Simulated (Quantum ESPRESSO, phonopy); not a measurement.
# KCl: gap against volume, fitted and tested on a withheld row

System: KCl, 1 K and 1 Cl in the cell, space group Fm-3m. From the study “KCl (Fm-3m): a volume series of phonon spectra”.

Method: DFT PBE+D3(BJ), scalar-relativistic, plane waves, GBRV ultrasoft pseudopotentials (Quantum ESPRESSO 7.5). Settings shared by all rows: cutoff 40 Ry. The printed pressures lie 0.65 GPa below −dE/dV of the same runs on average, in a series that spans 1.6 GPa: energy and stress disagree, as they do when the basis is incomplete, so the pressures are not converged, and volume, bulk modulus and expansion from the fit are rough. The supercell is 7.3 Å across at its narrowest and was not tested against a larger one: only its own wavevectors are exact, and acoustic branches between them, with the entropy at low temperature, can be off.

Results; the value marked ? is withheld:

```tsv
volume (Å³/atom)	gap (eV)
29.02	5.444
29.468	5.386
29.917	5.331
30.366	5.278
30.815	5.226
31.413	?
```

**Question.** What gap should the row at volume = 31.413 Å³/atom hold? Fit a suitable law to the other rows.

**Law.** While the same band edges bound the gap, it moves smoothly with the deformation; a parabola in u = ln(V/30.366) holds the slope and its change. In symbols, E_g = c0 + c1 u + c2 u², with gap in eV.

**Fit.** Least squares on 5 rows gives c0 = 5.27761, c1 = -3.54244 and c2 = 2.718.

```tsv
volume (Å³/atom)	u	computed	fit	computed − fit
29.02	-0.045338	5.444	5.4438	0.0002
29.468	-0.030019	5.386	5.3864	-0.0004
29.917	-0.014897	5.331	5.3310	0.0000
30.366	0	5.278	5.2776	0.0004
30.815	0.014678	5.226	5.2262	-0.0002
```

The slope at u = 0 is -3.54 eV per unit of ln V, the volume deformation potential of the gap.

**Prediction.** At volume = 31.413 Å³/atom, u = 0.033898, so the law predicts 5.1607 eV. The computed value is 5.160 eV, within one unit of its last digit of the prediction. The row lies beyond the fitted rows, so this is an extrapolation. The miss is of the size of the rounding of the printed values.

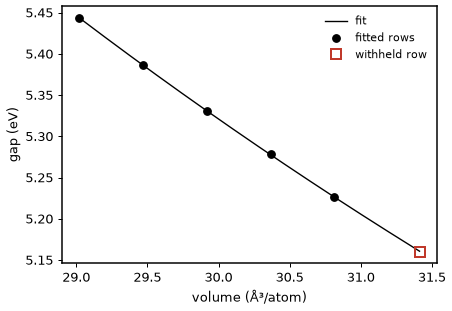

The rows, the fitted law and the withheld row.

Wall times in the study that this comes from, which may hold more runs than are used here (PBE+D3(BJ), KCl, cutoff 40 Ry), on shared hosts:

| program | run | atoms | k-mesh | supercell | hardware | runs | wall time |
| --- | --- | --- | --- | --- | --- | --- | --- |
| Quantum ESPRESSO's pw.x | SCF | 2 | 6×6×6 | – | 8 MPI ranks of Intel Xeon Platinum 8259CL at 2.50GHz (Skylake/Cascade Lake) | 7 | 4 to 5.5 s each |
| Quantum ESPRESSO's pw.x | cell relaxation | 2 | 6×6×6 | – | 8 MPI ranks of Intel Xeon Platinum 8259CL at 2.50GHz (Skylake/Cascade Lake) | 1 | 22 s |
| Quantum ESPRESSO's d3hess.x | Hessian of the dispersion term | 2 | 6×6×6 | – | 1 thread of Intel Xeon Platinum 8259CL at 2.50GHz (Skylake/Cascade Lake) | 6 | 2.2 to 2.3 s each |
| Quantum ESPRESSO's ph.x | phonons by linear response | 2 | 6×6×6 | – | 8 MPI ranks of Intel Xeon Platinum 8259CL at 2.50GHz (Skylake/Cascade Lake) | 6 | 52 to 56 s each |
| Quantum ESPRESSO's pw.x | SCF | 16 in the unit cell | 3×3×3 | 2×2×2 | 4 MPI ranks of Intel Xeon Platinum 8259CL at 2.50GHz (Skylake/Cascade Lake) | 7 | 3.1 to 3.6 min each |

Each time is that of one step. Some steps read the files of earlier runs, which need not all be listed here.

[Logs are printed without paths, hosts, clocks, repeated set-up lines and the standing remarks that a program may print on its own settings, such as how far it seeks lower states.]

[Hosts, paths, dates, database ids (printed as entryN), source tags and the programs' standing remarks are cut or masked in the printed files.]

[A step with changed settings may run another functional than the one named; its input shows which.]
